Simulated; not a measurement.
**C3H7FO: a few steps of dynamics**

Aim: follow C3H7FO for 50 steps with a Langevin thermostat (300 K) and see how far bonds stretch and how energy moves between motion and potential.

Computed with an electronic-structure code, Gaussian basis. Level: r2SCAN/6-31G*.

## 1. The relaxed structure

An earlier PBE0-D4 in a triple-zeta def2 set relaxation fixed the geometry.

SMILES `CCOCF`, 12 atoms, charge 0, spin multiplicity 1.

Atoms are counted from 1 here; the program's logs count them from 0.

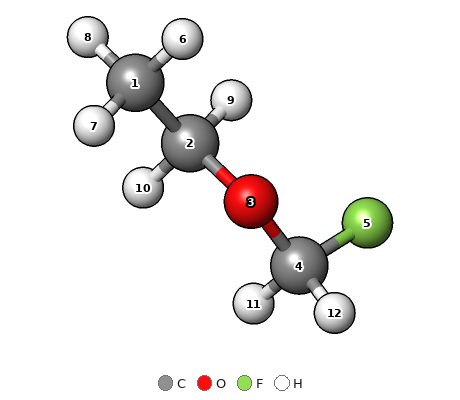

The structure; carbon grey, oxygen red, fluorine green, hydrogen white; atoms are numbered from 1 in the order of the file.

## 2. Dynamics

The input, in.yaml:

```yaml
crystal:
  periodic: [false, false, false]
  atoms:
    - {symbol: C, position_ang: [-0.922675, 1.265755, 0.867149]}
    - {symbol: C, position_ang: [0.096176, 0.556581, 0.015713]}
    - {symbol: O, position_ang: [-0.162145, -0.839871, 0.077368]}
    - {symbol: C, position_ang: [0.623586, -1.592086, -0.741155]}
    - {symbol: F, position_ang: [1.930554, -1.637198, -0.286187]}
    - {symbol: H, position_ang: [-0.854758, 0.931869, 1.904044]}
    - {symbol: H, position_ang: [-1.934172, 1.068152, 0.507426]}
    - {symbol: H, position_ang: [-0.749404, 2.343558, 0.840566]}
    - {symbol: H, position_ang: [1.112121, 0.758179, 0.371061]}
    - {symbol: H, position_ang: [0.033833, 0.886522, -1.031085]}
    - {symbol: H, position_ang: [0.668974, -1.184767, -1.761010]}
    - {symbol: H, position_ang: [0.234913, -2.611896, -0.729887]}
basis:
  gaussian: {orbitals: "6-31G*"}
hamiltonian: {xc: {name: r2SCAN}}
md: {timestep: 1 fs, n_steps: 50, ensemble: nvt_langevin, temperature: 300, initial_velocities: maxwell_boltzmann, friction: 0.01, seed: 147}
```

Run with:

```bash
$ dft run in.yaml --threads 4 --pin off --events-out ev --progress --plain --max-ram 10444MiB
```

Output:

```text
Functional definition: r2SCAN
  name "r2SCAN"
  cite "Furness, Kaplan, Ning, Perdew & Sun, J. Phys. Chem. Lett. 11, 8208 (2020) doi:10.1021/acs.jpclett.0c02405"
  cite "Furness, Kaplan, Ning, Perdew & Sun, J. Phys. Chem. Lett. 11, 9248 (2020) doi:10.1021/acs.jpclett.0c03077"
  parent r2scan
  parameter k0 = 0.174
  parameter k1 = 0.065
  parameter a1 = 4.9479
  exchange = r2scan_x(k0 = k0, k1 = k1, a1 = a1)
  correlation = r2scan_c
1076 factors; their error is unknown
mean field evaluation 1: about -7978.9648 eV, gradient 5.1e1 eV
mean field evaluation 2: about -7975.4550 eV, gradient 6.5e1 eV
mean field evaluation 4: about -7984.4123 eV, gradient 3.0e0 eV
mean field evaluation 8: about -7984.4313 eV, gradient 8.6e-2 eV
mean field evaluation 16: about -7984.3534 eV, gradient 1.3e-4 eV
mean field -7984.35336403 eV, -293.4195741391 hartree, gradient 1.8e-5 eV, S^2 0.000000; 0 other end points of the search recorded, 0 dependent functions left out
the calculation of the forces begins
reference -7984.35337054 eV, -293.4195743781 hartree; 21, 21 occupied and 68, 68 virtual orbitals, 1076 factors
md step     0: t =     0.00 fs  T =   275.0 K  F+E_penalty+E_count = -7984.35336403 eV  E_kin = 0.426558 eV  (28 SCF iters)
these checks for a lower state are left out or cut short: starts, cluster_reference, orbital_swaps, neighbouring_geometries, increment
1076 factors; their error is unknown
mean field -7984.31226878 eV, -293.4180639166 hartree, gradient 1.6e-5 eV, S^2 0.000000; 0 other end points of the search recorded, 0 dependent functions left out
the calculation of the forces begins
reference -7984.31227529 eV, -293.4180641557 hartree; 21, 21 occupied and 68, 68 virtual orbitals, 1076 factors
md step     1: t =     1.00 fs  T =   267.8 K  F+E_penalty+E_count = -7984.31226878 eV  E_kin = 0.415358 eV  (29 SCF iters)
these checks for a lower state are left out or cut short: starts, cluster_reference, orbital_swaps, neighbouring_geometries, increment
1076 factors; their error is unknown
mean field evaluation 32: about -7984.2334 eV, gradient 1.7e-5 eV
mean field -7984.23336603 eV, -293.4151642937 hartree, gradient 1.7e-5 eV, S^2 0.000000; 0 other end points of the search recorded, 0 dependent functions left out
the calculation of the forces begins
reference -7984.23337254 eV, -293.4151645332 hartree; 21, 21 occupied and 68, 68 virtual orbitals, 1076 factors
md step     2: t =     2.00 fs  T =   246.4 K  F+E_penalty+E_count = -7984.23336603 eV  E_kin = 0.382253 eV  (29 SCF iters)
[... from here on, the SCF cycles and remarks between the steps are left out ...]
md step     3: t =     3.00 fs  T =   223.3 K  F+E_penalty+E_count = -7984.17310627 eV  E_kin = 0.346328 eV  (29 SCF iters)
md step     4: t =     4.00 fs  T =   207.7 K  F+E_penalty+E_count = -7984.14795891 eV  E_kin = 0.322147 eV  (29 SCF iters)
md step     5: t =     5.00 fs  T =   206.7 K  F+E_penalty+E_count = -7984.12509110 eV  E_kin = 0.320671 eV  (30 SCF iters)
md step     6: t =     6.00 fs  T =   173.3 K  F+E_penalty+E_count = -7984.07586780 eV  E_kin = 0.268764 eV  (29 SCF iters)
md step     7: t =     7.00 fs  T =   144.9 K  F+E_penalty+E_count = -7984.01828322 eV  E_kin = 0.224709 eV  (29 SCF iters)
md step     8: t =     8.00 fs  T =   139.7 K  F+E_penalty+E_count = -7983.99194542 eV  E_kin = 0.216621 eV  (30 SCF iters)
md step     9: t =     9.00 fs  T =   171.8 K  F+E_penalty+E_count = -7984.02831319 eV  E_kin = 0.266558 eV  (30 SCF iters)
md step    10: t =    10.00 fs  T =   209.8 K  F+E_penalty+E_count = -7984.09540382 eV  E_kin = 0.325349 eV  (30 SCF iters)
md step    11: t =    11.00 fs  T =   215.5 K  F+E_penalty+E_count = -7984.11933791 eV  E_kin = 0.334250 eV  (29 SCF iters)
md step    12: t =    12.00 fs  T =   190.2 K  F+E_penalty+E_count = -7984.08549374 eV  E_kin = 0.295089 eV  (29 SCF iters)
md step    13: t =    13.00 fs  T =   161.8 K  F+E_penalty+E_count = -7984.04091131 eV  E_kin = 0.251008 eV  (30 SCF iters)
md step    14: t =    14.00 fs  T =   167.6 K  F+E_penalty+E_count = -7984.03517286 eV  E_kin = 0.259953 eV  (31 SCF iters)
md step    15: t =    15.00 fs  T =   164.0 K  F+E_penalty+E_count = -7984.05975782 eV  E_kin = 0.254332 eV  (31 SCF iters)
md step    16: t =    16.00 fs  T =   173.7 K  F+E_penalty+E_count = -7984.06659613 eV  E_kin = 0.269442 eV  (29 SCF iters)
md step    17: t =    17.00 fs  T =   163.4 K  F+E_penalty+E_count = -7984.04322555 eV  E_kin = 0.253467 eV  (29 SCF iters)
md step    18: t =    18.00 fs  T =   163.8 K  F+E_penalty+E_count = -7984.03116154 eV  E_kin = 0.254066 eV  (46 SCF iters)
md step    19: t =    19.00 fs  T =   188.0 K  F+E_penalty+E_count = -7984.07624412 eV  E_kin = 0.291671 eV  (29 SCF iters)
md step    20: t =    20.00 fs  T =   240.9 K  F+E_penalty+E_count = -7984.16116338 eV  E_kin = 0.373724 eV  (29 SCF iters)
md step    21: t =    21.00 fs  T =   267.6 K  F+E_penalty+E_count = -7984.22697002 eV  E_kin = 0.415095 eV  (30 SCF iters)
md step    22: t =    22.00 fs  T =   273.1 K  F+E_penalty+E_count = -7984.22895630 eV  E_kin = 0.423618 eV  (30 SCF iters)
md step    23: t =    23.00 fs  T =   243.8 K  F+E_penalty+E_count = -7984.17264952 eV  E_kin = 0.378237 eV  (29 SCF iters)
md step    24: t =    24.00 fs  T =   236.6 K  F+E_penalty+E_count = -7984.11994182 eV  E_kin = 0.367047 eV  (29 SCF iters)
md step    25: t =    25.00 fs  T =   252.2 K  F+E_penalty+E_count = -7984.10098585 eV  E_kin = 0.391219 eV  (29 SCF iters)
md step    26: t =    26.00 fs  T =   253.2 K  F+E_penalty+E_count = -7984.08248786 eV  E_kin = 0.392752 eV  (29 SCF iters)
md step    27: t =    27.00 fs  T =   221.7 K  F+E_penalty+E_count = -7984.02164207 eV  E_kin = 0.343884 eV  (30 SCF iters)
md step    28: t =    28.00 fs  T =   164.0 K  F+E_penalty+E_count = -7983.94515300 eV  E_kin = 0.254402 eV  (29 SCF iters)
md step    29: t =    29.00 fs  T =   161.8 K  F+E_penalty+E_count = -7983.92076374 eV  E_kin = 0.251015 eV  (29 SCF iters)
md step    30: t =    30.00 fs  T =   180.5 K  F+E_penalty+E_count = -7983.95661228 eV  E_kin = 0.279991 eV  (29 SCF iters)
md step    31: t =    31.00 fs  T =   211.3 K  F+E_penalty+E_count = -7984.01589368 eV  E_kin = 0.327736 eV  (29 SCF iters)
md step    32: t =    32.00 fs  T =   249.6 K  F+E_penalty+E_count = -7984.05174118 eV  E_kin = 0.387236 eV  (29 SCF iters)
md step    33: t =    33.00 fs  T =   209.8 K  F+E_penalty+E_count = -7984.03345671 eV  E_kin = 0.325492 eV  (29 SCF iters)
md step    34: t =    34.00 fs  T =   199.5 K  F+E_penalty+E_count = -7984.00970761 eV  E_kin = 0.309464 eV  (29 SCF iters)
md step    35: t =    35.00 fs  T =   197.6 K  F+E_penalty+E_count = -7984.02502351 eV  E_kin = 0.306507 eV  (30 SCF iters)
md step    36: t =    36.00 fs  T =   231.0 K  F+E_penalty+E_count = -7984.06341869 eV  E_kin = 0.358353 eV  (30 SCF iters)
md step    37: t =    37.00 fs  T =   229.8 K  F+E_penalty+E_count = -7984.07207069 eV  E_kin = 0.356429 eV  (29 SCF iters)
md step    38: t =    38.00 fs  T =   216.6 K  F+E_penalty+E_count = -7984.04472598 eV  E_kin = 0.336042 eV  (30 SCF iters)
md step    39: t =    39.00 fs  T =   212.4 K  F+E_penalty+E_count = -7984.02047578 eV  E_kin = 0.329428 eV  (29 SCF iters)
md step    40: t =    40.00 fs  T =   209.7 K  F+E_penalty+E_count = -7984.02806543 eV  E_kin = 0.325300 eV  (30 SCF iters)
md step    41: t =    41.00 fs  T =   233.4 K  F+E_penalty+E_count = -7984.06212081 eV  E_kin = 0.362024 eV  (30 SCF iters)
md step    42: t =    42.00 fs  T =   232.0 K  F+E_penalty+E_count = -7984.08476896 eV  E_kin = 0.359917 eV  (29 SCF iters)
md step    43: t =    43.00 fs  T =   234.2 K  F+E_penalty+E_count = -7984.07137580 eV  E_kin = 0.363306 eV  (29 SCF iters)
md step    44: t =    44.00 fs  T =   215.0 K  F+E_penalty+E_count = -7984.02468384 eV  E_kin = 0.333466 eV  (30 SCF iters)
md step    45: t =    45.00 fs  T =   183.6 K  F+E_penalty+E_count = -7983.99513777 eV  E_kin = 0.284744 eV  (30 SCF iters)
md step    46: t =    46.00 fs  T =   202.7 K  F+E_penalty+E_count = -7984.01042446 eV  E_kin = 0.314476 eV  (29 SCF iters)
md step    47: t =    47.00 fs  T =   204.7 K  F+E_penalty+E_count = -7984.02411249 eV  E_kin = 0.317538 eV  (29 SCF iters)
md step    48: t =    48.00 fs  T =   206.9 K  F+E_penalty+E_count = -7984.00872000 eV  E_kin = 0.320865 eV  (30 SCF iters)
md step    49: t =    49.00 fs  T =   168.9 K  F+E_penalty+E_count = -7983.97541034 eV  E_kin = 0.262031 eV  (30 SCF iters)
these checks for a lower state are left out or cut short: starts, cluster_reference, orbital_swaps, neighbouring_geometries, increment
1076 factors; their error is unknown
mean field -7983.96415908 eV, -293.4052711209 hartree, gradient 8.1e-6 eV, S^2 0.000000; 0 other end points of the search recorded, 0 dependent functions left out
the calculation of the forces begins
reference -7983.96416577 eV, -293.4052713668 hartree; 21, 21 occupied and 68, 68 virtual orbitals, 1076 factors
1076 factors; their error is unknown
mean field evaluation 416: about -7983.9642 eV, gradient 1.3e-5 eV
mean field -7983.96415908 eV, -293.4052711209 hartree, gradient 2.7e-5 eV, S^2 0.000000; 1 other end points of the search recorded, 0 dependent functions left out
the calculation of the forces begins
reference -7983.96416577 eV, -293.4052713668 hartree; 21, 21 occupied and 68, 68 virtual orbitals, 1076 factors
md step    50: t =    50.00 fs  T =   174.0 K  F+E_penalty+E_count = -7983.96415908 eV  E_kin = 0.269893 eV  (46 SCF iters)
Total energy: -7983.96416577 eV, -293.4052713668 hartree
Atom 0 at    -0.826980     1.368617     0.860983 Å, force     0.339210    -0.455975     1.835036 eV/Å
Atom 1 at     0.187105     0.617372    -0.014059 Å, force    -1.638385    -0.515726    -0.667882 eV/Å
Atom 2 at    -0.176924    -0.806757     0.200660 Å, force     1.401251    -0.049874    -1.030682 eV/Å
Atom 3 at     0.545661    -1.687562    -0.628726 Å, force     0.136516    -0.929250     0.490774 eV/Å
Atom 4 at     1.934857    -1.652878    -0.412841 Å, force    -0.369777     0.666895    -0.040305 eV/Å
Atom 5 at    -0.864570     0.995016     1.952294 Å, force     0.271308     0.087678    -1.622075 eV/Å
Atom 6 at    -1.796757     1.167037     0.424605 Å, force    -0.507820     0.115624     0.013152 eV/Å
Atom 7 at    -0.692740     2.452435     0.994034 Å, force     0.253938    -0.106325    -0.631936 eV/Å
Atom 8 at     1.246113     0.778473     0.213259 Å, force    -0.077410    -0.014799    -0.048912 eV/Å
Atom 9 at    -0.078528     0.858977    -1.104147 Å, force     0.823638    -0.185328     1.147041 eV/Å
Atom 10 at     0.390649    -1.576348    -1.724118 Å, force    -0.042821     0.621818     0.368784 eV/Å
Atom 11 at     0.306258    -2.744508    -0.371474 Å, force    -0.589647     0.765262     0.187003 eV/Å
Dipole moment:    -0.184294     0.203351    -0.171121 e Å
```

Wall time 31 s (4 threads of Intel Xeon 6975P-C, shared host).

## 3. Frames and traces

One row in 4; energies are counted from the first frame:

```csv
time (fs),T (K),potential (meV),O3–C4 (Å)
0.0,275,0.0,1.361
4.0,208,205.4,1.367
8.0,140,361.4,1.385
12.0,190,267.9,1.408
16.0,174,286.8,1.416
20.0,241,192.2,1.389
24.0,237,233.4,1.345
28.0,164,408.2,1.314
32.0,250,301.6,1.333
36.0,231,289.9,1.390
40.0,210,325.3,1.437
44.0,215,328.7,1.448
48.0,207,344.6,1.428
```

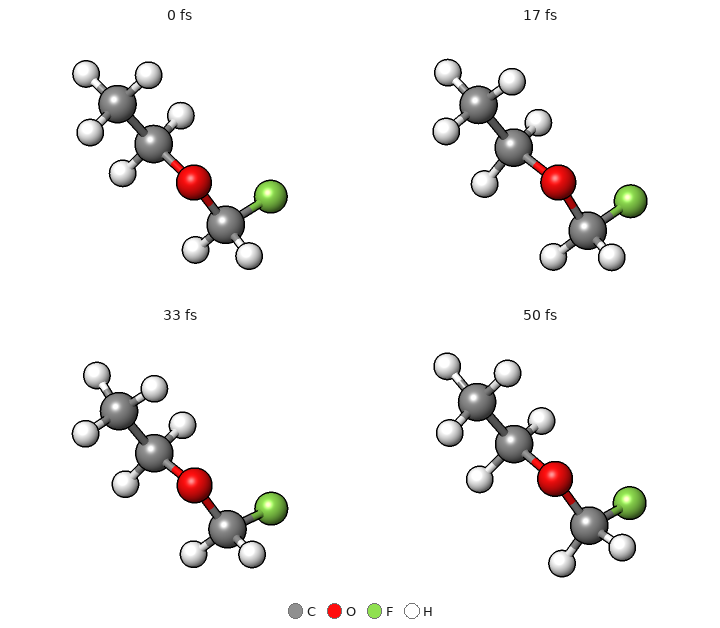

Four frames; sticks are those of the first frame.

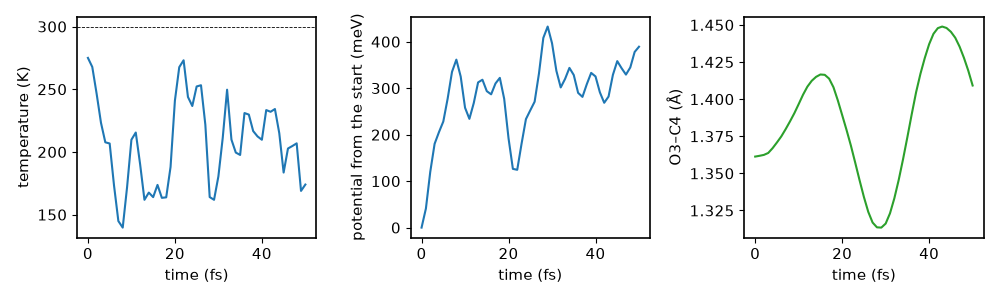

Temperature (the set value dashed), potential energy and the bond that swings most.

Positions (Å) and forces (eV/Å) at 50.0 fs:

```xyz
12

C    -0.827    1.369    0.861    0.339   -0.456    1.835
C     0.187    0.617   -0.014   -1.638   -0.516   -0.668
O    -0.177   -0.807    0.201    1.401   -0.050   -1.031
C     0.546   -1.688   -0.629    0.137   -0.929    0.491
F     1.935   -1.653   -0.413   -0.370    0.667   -0.040
H    -0.865    0.995    1.952    0.271    0.088   -1.622
H    -1.797    1.167    0.425   -0.508    0.116    0.013
H    -0.693    2.452    0.994    0.254   -0.106   -0.632
H     1.246    0.778    0.213   -0.077   -0.015   -0.049
H    -0.079    0.859   -1.104    0.824   -0.185    1.147
H     0.391   -1.576   -1.724   -0.043    0.622    0.369
H     0.306   -2.745   -0.371   -0.590    0.765    0.187
```

## 4. What came out

| quantity | value |
| --- | --- |
| length | 50 steps of 1.0 fs |
| temperature, first and last frame | 275, 174 K |
| temperature, second half | mean 210 K, from 162 to 253 K |
| swing of the potential | 433 meV |
| range of O3–C4 | 1.313 to 1.449 Å |

In words: The temperature starts at 275 K and ranges from 140 to 275 K; in so small a system it swings widely. O3–C4 swings most, by 0.14 Å; no bond breaks. A run of 50 fs gives no averages.
